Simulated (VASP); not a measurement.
## Geometry relaxation, with input and output: Ti (part 1 of 3)

The run: geometry relaxation of Ti (P6₃/mmc, 2 atoms in the cell). Method and program: Kohn-Sham DFT of a periodic cell, PBE, VASP PAW PBE potentials, recommended, no spin polarisation (VASP 6.6.1).

The structure derives from an entry of the Crystallography Open Database.

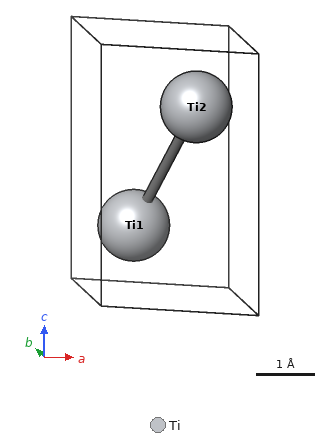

The starting structure (ball-and-stick view of the cell of the calculation, seen slightly off an axis; atoms are numbered from 1 in the order of the input).

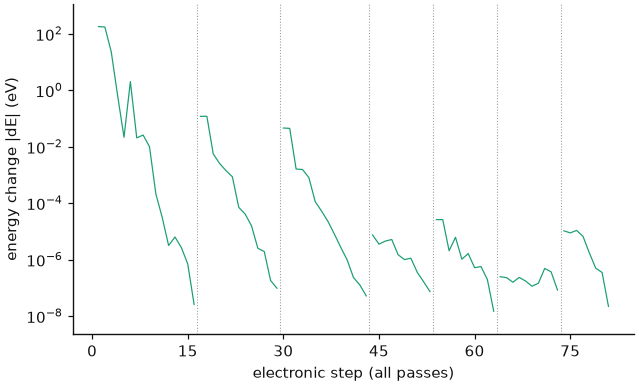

Convergence of the self-consistent field: energy change |dE| against the electronic step. Each stretch between dotted lines is the SCF of one geometry step of a relaxation. The 7 ionic steps take 8 to 16 electronic steps each. The density is held fixed in the first few steps, and dE rises again when its update begins.

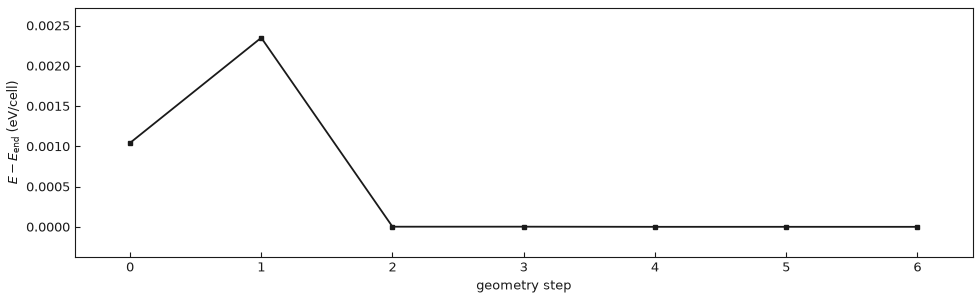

Progress of the relaxation, step by step (steps are counted from 0). After 6 geometry steps the energy has fallen by 1.0 meV per cell of the calculation. All forces vanish by symmetry, so only the cell relaxes. The atoms keep their places relative to the cell (all moves are under 0.005 Å). 

The input that produced these results follows, with the program's output.

**INCAR**
```
ALGO     = Normal         # electronic algorithm
EDIFF    = 1E-7           # SCF threshold, eV
EDIFFG   = -0.002         # ionic threshold
ENCUT    = 250            # plane-wave cutoff, eV
GGA      = PE             # functional
IBRION   = 2              # ionic algorithm
ISIF     = 3              # what is computed and relaxed
ISMEAR   = 0              # smearing method
LASPH    = T              # aspherical terms in the spheres
LCHARG   = F              # write CHGCAR
LREAL    = F              # projectors in reciprocal space
LWAVE    = F              # write WAVECAR
NELM     = 80             # most SCF steps
NSW      = 80             # ionic steps
PREC     = Accurate       # precision mode
SIGMA    = 0.1            # smearing width, eV
```

**KPOINTS**
```
k-points
0
Gamma
  18 18 10
```

**POSCAR**
```
Ti                                      
1.0
    2.9108706249      0.0000000000     -0.0000000000
   -1.4554353125      2.5208879072     -0.0000000000
   -0.0000000000     -0.0000000000      4.6228440299
  Ti            
     2
Direct
     0.3333333300000021    0.6666666699999979    0.2500000000000000
     0.6666666699999979    0.3333333300000021    0.7500000000000000
```

Launched with:
```bash
cat potpaw_PBE.64/Ti_sv/POTCAR > POTCAR
mpirun -np 1 vasp_std > vasp.out
```

**OSZICAR**
```
N       E                     dE             d eps       ncg     rms          rms(c)
DAV:   1     0.181632353651E+03    0.18163E+03   -0.94235E+03  7392   0.122E+03
DAV:   2     0.621490992706E+01   -0.17542E+03   -0.17411E+03  7464   0.385E+02
DAV:   3    -0.169923586771E+02   -0.23207E+02   -0.23018E+02 13880   0.110E+02
DAV:   4    -0.176490787192E+02   -0.65672E+00   -0.65667E+00  7184   0.194E+01
DAV:   5    -0.176707056278E+02   -0.21627E-01   -0.21627E-01 11504   0.255E+00    0.121E+01
DAV:   6    -0.156268957555E+02    0.20438E+01   -0.73874E+00  8368   0.306E+01    0.313E+00
DAV:   7    -0.156062377742E+02    0.20658E-01   -0.75292E-01 10712   0.717E+00    0.194E+00
DAV:   8    -0.156322465737E+02   -0.26009E-01   -0.17589E-01  8808   0.510E+00    0.723E-01
DAV:   9    -0.156222290626E+02    0.10018E-01   -0.56945E-02  8656   0.255E+00    0.535E-02
DAV:  10    -0.156220169651E+02    0.21210E-03   -0.77124E-04 10432   0.232E-01    0.623E-02
DAV:  11    -0.156220477869E+02   -0.30822E-04   -0.10119E-04  9288   0.933E-02    0.343E-03
DAV:  12    -0.156220446193E+02    0.31676E-05   -0.41673E-06  9888   0.155E-02    0.210E-03
DAV:  13    -0.156220509460E+02   -0.63267E-05   -0.11561E-06  8808   0.789E-03    0.298E-03
DAV:  14    -0.156220482743E+02    0.26717E-05   -0.27952E-07  6288   0.606E-03    0.660E-04
DAV:  15    -0.156220475704E+02    0.70388E-06   -0.11352E-08  4384   0.102E-03    0.128E-04
DAV:  16    -0.156220475961E+02   -0.25713E-07   -0.36798E-09  4168   0.551E-04
   1 F= -.15622048E+02 E0= -.15617492E+02  d E =-.156220E+02
       N       E                     dE             d eps       ncg     rms          rms(c)
DAV:   1    -0.157417973608E+02   -0.11975E+00   -0.30033E+00  9512   0.233E+01    0.289E+00
DAV:   2    -0.156216323523E+02    0.12017E+00   -0.56863E-01 10504   0.816E+00    0.847E-01
DAV:   3    -0.156160420068E+02    0.55903E-02   -0.74474E-02 10056   0.176E+00    0.307E-01
DAV:   4    -0.156185863462E+02   -0.25443E-02   -0.15985E-02  9704   0.814E-01    0.113E-01
DAV:   5    -0.156200122170E+02   -0.14259E-02   -0.30315E-03  9632   0.392E-01    0.141E-01
DAV:   6    -0.156208742875E+02   -0.86207E-03   -0.18129E-03 10384   0.246E-01    0.376E-02
DAV:   7    -0.156208031087E+02    0.71179E-04   -0.42953E-05  7928   0.553E-02    0.864E-03
DAV:   8    -0.156207618441E+02    0.41265E-04   -0.13240E-05  9352   0.261E-02    0.263E-03
DAV:   9    -0.156207460362E+02    0.15808E-04   -0.16271E-07  5992   0.389E-03    0.594E-04
DAV:  10    -0.156207435218E+02    0.25143E-05   -0.29463E-08  4208   0.182E-03    0.326E-04
DAV:  11    -0.156207415839E+02    0.19379E-05   -0.17882E-08  3848   0.120E-03    0.124E-04
DAV:  12    -0.156207417651E+02   -0.18120E-06   -0.83725E-09  3712   0.865E-04    0.277E-05
DAV:  13    -0.156207418618E+02   -0.96656E-07   -0.37403E-09  3664   0.476E-04
   2 F= -.15620742E+02 E0= -.15616268E+02  d E =0.130573E-02
       N       E                     dE             d eps       ncg     rms          rms(c)
DAV:   1    -0.156668964527E+02   -0.46155E-01   -0.10908E+00  9392   0.143E+01    0.173E+00
DAV:   2    -0.156221331480E+02    0.44763E-01   -0.21662E-01 10640   0.494E+00    0.506E-01
DAV:   3    -0.156205144158E+02    0.16187E-02   -0.25335E-02  9832   0.103E+00    0.174E-01
DAV:   4    -0.156220808491E+02   -0.15664E-02   -0.54018E-03 10080   0.460E-01    0.718E-02
DAV:   5    -0.156228893570E+02   -0.80851E-03   -0.13252E-03  9112   0.244E-01    0.868E-02
DAV:   6    -0.156230019390E+02   -0.11258E-03   -0.56862E-04 10640   0.159E-01    0.234E-02
DAV:   7    -0.156230542253E+02   -0.52286E-04   -0.16404E-05  8056   0.339E-02    0.524E-03
DAV:   8    -0.156230767597E+02   -0.22534E-04   -0.42429E-06  9088   0.140E-02    0.160E-03
DAV:   9    -0.156230847917E+02   -0.80320E-05   -0.81993E-08  4616   0.288E-03    0.533E-04
DAV:  10    -0.156230875233E+02   -0.27316E-05   -0.29165E-08  3800   0.162E-03    0.134E-04
DAV:  11    -0.156230885048E+02   -0.98150E-06   -0.73151E-09  3672   0.859E-04    0.116E-04
DAV:  12    -0.156230882734E+02    0.23143E-06   -0.37367E-09  3656   0.537E-04    0.508E-05
DAV:  13    -0.156230883994E+02   -0.12604E-06   -0.15307E-09  3616   0.300E-04    0.103E-05
DAV:  14    -0.156230884511E+02   -0.51661E-07   -0.63061E-10  3632   0.178E-04
   3 F= -.15623088E+02 E0= -.15618569E+02  d E =-.104085E-02
       N       E                     dE             d eps       ncg     rms          rms(c)
DAV:   1    -0.156230958508E+02   -0.74514E-05   -0.19032E-04  9400   0.187E-01    0.228E-02
DAV:   2    -0.156230993814E+02   -0.35305E-05   -0.37348E-05 10608   0.650E-02    0.672E-03
DAV:   3    -0.156230948443E+02    0.45371E-05   -0.44794E-06  9920   0.137E-02    0.234E-03
DAV:   4    -0.156230896831E+02    0.51612E-05   -0.96773E-07  7080   0.623E-03    0.867E-04
DAV:   5    -0.156230881927E+02    0.14904E-05   -0.25645E-07  6440   0.358E-03    0.115E-03
DAV:   6    -0.156230891941E+02   -0.10014E-05   -0.10400E-07  4624   0.253E-03    0.196E-04
DAV:   7    -0.156230880726E+02    0.11216E-05   -0.20111E-08  3624   0.104E-03    0.257E-04
DAV:   8    -0.156230884283E+02   -0.35570E-06   -0.11882E-08  3608   0.978E-04    0.335E-05
DAV:   9    -0.156230882642E+02    0.16411E-06   -0.55231E-09  3624   0.466E-04    0.253E-05
DAV:  10    -0.156230881907E+02    0.73502E-07   -0.28117E-09  3608   0.311E-04
   4 F= -.15623088E+02 E0= -.15618570E+02  d E =-.104059E-02
       N       E                     dE             d eps       ncg     rms          rms(c)
DAV:   1    -0.156231144985E+02   -0.26234E-04   -0.99673E-04  8368   0.464E-01    0.390E-02
DAV:   2    -0.156230883965E+02    0.26102E-04   -0.94906E-05  7920   0.125E-01    0.167E-02
DAV:   3    -0.156230863367E+02    0.20597E-05   -0.29097E-05 11448   0.454E-02    0.668E-03
DAV:   4    -0.156230925120E+02   -0.61753E-05   -0.28431E-06  8432   0.183E-02    0.244E-03
DAV:   5    -0.156230914757E+02    0.10363E-05   -0.11290E-06 11208   0.833E-03    0.242E-03
DAV:   6    -0.156230898396E+02    0.16361E-05   -0.14245E-07  4880   0.427E-03    0.504E-04
DAV:   7    -0.156230903558E+02   -0.51621E-06   -0.14046E-08  3672   0.111E-03    0.286E-04
DAV:   8    -0.156230897868E+02    0.56892E-06   -0.86632E-09  3648   0.907E-04    0.824E-05
DAV:   9    -0.156230899848E+02   -0.19795E-06   -0.27109E-09  3576   0.500E-04    0.196E-05
DAV:  10    -0.156230899995E+02   -0.14748E-07   -0.10891E-09  3624   0.240E-04
   5 F= -.15623090E+02 E0= -.15618571E+02  d E =-.180886E-05
       N       E                     dE             d eps       ncg     rms          rms(c)
DAV:   1    -0.156230902321E+02   -0.24730E-06   -0.85726E-06  8328   0.430E-02    0.360E-03
DAV:   2    -0.156230904623E+02   -0.23018E-06   -0.79846E-07  7536   0.115E-02    0.154E-03
DAV:   3    -0.156230903043E+02    0.15797E-06   -0.20741E-07  5616   0.418E-03    0.524E-04
DAV:   4    -0.156230900709E+02    0.23339E-06   -0.45878E-08  3648   0.241E-03    0.198E-04
DAV:   5    -0.156230898972E+02    0.17366E-06   -0.22627E-08  3624   0.143E-03    0.187E-04
DAV:   6    -0.156230900115E+02   -0.11425E-06   -0.12400E-08  3592   0.104E-03    0.109E-04
DAV:   7    -0.156230898664E+02    0.14508E-06   -0.59833E-09  3608   0.535E-04    0.137E-04
DAV:   8    -0.156230893790E+02    0.48739E-06   -0.27209E-09  3608   0.399E-04    0.266E-04
DAV:   9    -0.156230897468E+02   -0.36778E-06   -0.16267E-09  3608   0.388E-04    0.105E-04
DAV:  10    -0.156230898303E+02   -0.83488E-07   -0.47562E-10  3624   0.149E-04
   6 F= -.15623090E+02 E0= -.15618571E+02  d E =-.163962E-05
       N       E                     dE             d eps       ncg     rms          rms(c)
DAV:   1    -0.156231002427E+02   -0.10496E-04   -0.38339E-04  8472   0.289E-01    0.254E-02
DAV:   2    -0.156231090907E+02   -0.88480E-05   -0.41299E-05  7736   0.817E-02    0.105E-02
DAV:   3    -0.156230982552E+02    0.10835E-04   -0.12045E-05 11416   0.283E-02    0.422E-03
DAV:   4    -0.156230915729E+02    0.66824E-05   -0.12663E-06  8520   0.120E-02    0.145E-03
DAV:   5    -0.156230898461E+02    0.17267E-05   -0.57470E-07  7680   0.626E-03    0.149E-03
DAV:   6    -0.156230903423E+02   -0.49621E-06   -0.11328E-07  4128   0.383E-03    0.292E-04
DAV:   7    -0.156230899931E+02    0.34918E-06   -0.22229E-08  3616   0.131E-03    0.240E-04
DAV:   8    -0.156230900150E+02   -0.21838E-07   -0.90145E-09  3600   0.945E-04
   7 F= -.15623090E+02 E0= -.15618572E+02  d E =-.184683E-06
```

**Parts of OUTCAR**
```
EDIFF = 1E-7
   EDIFFG = -0.002
   ENCUT = 250
   GGA = PE
   IBRION = 2
   ISIF = 3
   ISMEAR = 0
   LASPH = T
   LREAL = F
   NELM = 80
   NSW = 80
   PREC = Accurate

 ion  position               nearest neighbor table
   1  0.333  0.667  0.250-   2 2.86   2 2.86   2 2.86   2 2.86   2 2.86   2 2.86
   2  0.667  0.333  0.750-   1 2.86   1 2.86   1 2.86   1 2.86   1 2.86   1 2.86

  LATTYP: Found a hexagonal cell.
 ALAT       =     2.9108706249
 C/A-ratio  =     1.5881310527

  Lattice vectors:

 A1 = (   2.9108706249,   0.0000000000,   0.0000000000)
 A2 = (  -1.4554353125,   2.5208879072,   0.0000000000)
 A3 = (   0.0000000000,   0.0000000000,   4.6228440299)

Analysis of symmetry for initial positions (statically):
=====================================================================
 Subroutine PRICEL returns:
 Original cell was already a primitive cell.

 Routine SETGRP: Setting up the symmetry group for a
 hexagonal supercell.

 Subroutine GETGRP returns: Found 24 space group operations
 (whereof 12 operations were pure point group operations)
 out of a pool of 24 trial point group operations.

The static configuration has the point symmetry D_3d.
 The point group associated with its full space group is D_6h.

Analysis of symmetry for dynamics (positions and initial velocities):
=====================================================================
 Subroutine PRICEL returns:
 Original cell was already a primitive cell.

 Routine SETGRP: Setting up the symmetry group for a
 hexagonal supercell.

 Subroutine GETGRP returns: Found 24 space group operations
 (whereof 12 operations were pure point group operations)
 out of a pool of 24 trial point group operations.

The dynamic configuration has the point symmetry D_3d.
 The point group associated with its full space group is D_6h.

 Subroutine INISYM returns: Found 24 space group operations
 (whereof 12 operations are pure point group operations),
 and found     1 'primitive' translations

----------------------------------------------------------------------------------------

                                     Primitive cell

  volume of cell :      33.9223

  direct lattice vectors                    reciprocal lattice vectors
     2.910870625  0.000000000  0.000000000     0.343539830  0.198342813  0.000000000
    -1.455435312  2.520887907  0.000000000     0.000000000  0.396685627  0.000000000
     0.000000000  0.000000000  4.622844030     0.000000000  0.000000000  0.216317054

  length of vectors
     2.910870625  2.910870624  4.622844030     0.396685627  0.396685627  0.216317054

  position of ions in fractional coordinates (direct lattice)
     0.333333330  0.666666670  0.250000000
     0.666666670  0.333333330  0.750000000

  ion indices of the primitive-cell ions
   primitive index   ion index
                 1           1
                 2           2

----------------------------------------------------------------------------------------

 KPOINTS: k-points

Automatic generation of k-mesh.
 Grid dimensions read from file:
 generate k-points for:   18   18   10

 Generating k-lattice:

  Cartesian coordinates                     Fractional coordinates (reciprocal lattice)
     0.019085546  0.011019045  0.000000000     0.055555556 -0.000000000  0.000000000
     0.000000000  0.022038090  0.000000000     0.000000000  0.055555556  0.000000000
     0.000000000  0.000000000  0.021631705     0.000000000  0.000000000  0.100000000

  Length of vectors
     0.022038090  0.022038090  0.021631705

  Shift w.r.t. Gamma in fractional coordinates (k-lattice)
     0.000000000  0.000000000  0.000000000

 Subroutine IBZKPT returns following result:
 ===========================================

 Found    222 irreducible k-points:

 Following reciprocal coordinates:
            Coordinates               Weight
  0.000000  0.000000  0.000000      1.000000
  0.055556  0.000000  0.000000      6.000000
  0.111111  0.000000  0.000000      6.000000
  0.166667  0.000000  0.000000      6.000000
  0.222222  0.000000  0.000000      6.000000
  0.277778 -0.000000  0.000000      6.000000
  0.333333  0.000000  0.000000      6.000000
  0.388889  0.000000  0.000000      6.000000
  0.444444  0.000000  0.000000      6.000000
  0.500000  0.000000  0.000000      3.000000
  0.055556  0.055556  0.000000      6.000000
  0.111111  0.055556  0.000000     12.000000
  0.166667  0.055556  0.000000     12.000000
  0.222222  0.055556  0.000000     12.000000
  0.277778  0.055556  0.000000     12.000000
  0.333333  0.055556  0.000000     12.000000
  0.388889  0.055556  0.000000     12.000000
  0.444444  0.055556  0.000000     12.000000
  0.111111  0.111111  0.000000      6.000000
  0.166667  0.111111  0.000000     12.000000
  0.222222  0.111111  0.000000     12.000000
  0.277778  0.111111  0.000000     12.000000
  0.333333  0.111111  0.000000     12.000000
  0.388889  0.111111  0.000000     12.000000
 [... further k-points ...]
   k-points           NKPTS =    222   k-points in BZ     NKDIM =    222   number of bands    NBANDS=     16
   number of dos      NEDOS =    301   number of ions     NIONS =      2
   total plane-waves  NPLWV =   6144
   dimension x,y,z NGX =    16 NGY =   16 NGZ =   24
   dimension x,y,z NGXF=    32 NGYF=   32 NGZF=   48
   ions per type =               2
   NGX,Y,Z   is equivalent  to a cutoff of   9.14,  9.14,  8.63 a.u.
   NGXF,Y,Z  is equivalent  to a cutoff of  18.28, 18.28, 17.26 a.u.
 SYSTEM =  unknown system
   PREC   = accura    normal or accurate (medium, high low for compatibility)
   ISTART =      0    job   : 0-new  1-cont  2-samecut
   ICHARG =      2    charge: 1-file 2-atom 10-const
   ISPIN  =      1    spin polarized calculation?
   LNONCOLLINEAR =      F non collinear calculations
   LSORBIT =      F    spin-orbit coupling
   LASPH  =      T    aspherical Exc in radial PAW
   ENCUT  =  250.0 eV  18.37 Ry    4.29 a.u.   3.75  3.75  5.96*2*pi/ulx,y,z
   NELM   =     80;   NELMIN=  2; NELMDL= -5     # of ELM steps
   EDIFF  = 0.1E-06   stopping-criterion for ELM
   LREAL  =      F    real-space projection
   EDIFFG = -.2E-02   stopping-criterion for IOM
   NSW    =     80    number of steps for IOM
   IBRION =      2    ionic relax: 0-MD 1-quasi-New 2-CG
   NFREE  =      1    steps in history (QN), initial steepest desc. (CG)
   ISIF   =      3    stress and relaxation
   ISYM   =      2    0-nonsym 1-usesym 2-fastsym
   POTIM  = 0.5000    time-step for ionic-motion
   TEBEG  =    0.0;   TEEND  =   0.0 temperature during run
   PSTRESS=    0.0 pullay stress
   NELECT =      24.0000    total number of electrons
   NUPDOWN=      -1.0000    fix difference up-down
   EMIN   =  10.00;   EMAX   =-10.00  energy-range for DOS
   EFERMI =   0.00;   METHOD = LEGACY
   ISMEAR =     0;   SIGMA  =   0.10  broadening in eV -4-tet -1-fermi 0-gaus
   EFERMI_NEDOS =   21; number of points for ismear=-14 and -15
   IALGO  =     38    algorithm
   IMIX   =      4    mixing-type and parameters
     AMIX     =   0.40;   BMIX     =  1.00
     AMIX_MAG =   1.60;   BMIX_MAG =  1.00
  volume/ion in A,a.u.               =      16.96       114.46
  Fermi-wavevector in a.u.,A,eV,Ry     =   1.458758  2.756654 28.952870  2.127976
  Thomas-Fermi vector in A             =   2.575405
   LORBIT       =      0    0 simple, 1 ext, 2 COOP (PROOUT), +10 PAW based schemes
   GGA     = PE    functional components
   LHFCALC =     F    Hartree Fock is set to
   AEXX    =    0.0000 exact exchange contribution
   IVDW    =     0    specifies the selected vdW correction
   LEPSILON=     F    determine dielectric tensor
   LRPA    =     F    only Hartree local field effects (RPA)
 conjugate gradient relaxation of ions
 non-spin polarized calculation
 Gauss-broadening in eV      SIGMA  =   0.10
  energy-cutoff  :      250.00
  volume of cell :       33.92
 maximum number of plane-waves:       318
 NGX is ok and might be reduce to    16
   NGX =  7   NGY =  7   NGZ = 11

--------------------------------------- Ionic step        1  -------------------------------------------

 number of electron      23.9999932 magnetization

 Free energy of the ion-electron system (eV)
  ---------------------------------------------------
  ext. energy  EPLUGINS =         0.00000000
  ---------------------------------------------------
  free energy    TOTEN  =       -15.62204760 eV

  energy without entropy =      -15.61293730  energy(sigma->0) =      -15.61749245

------------------------ aborting loop because EDIFF is reached ----------------------------------------
```

The PBE cell relaxation behind this (2 atoms in its input) took 2.3 min on one MPI rank of Intel Xeon Platinum 8259CL (Skylake/Cascade Lake). The host was shared with other jobs, which can slow a run.
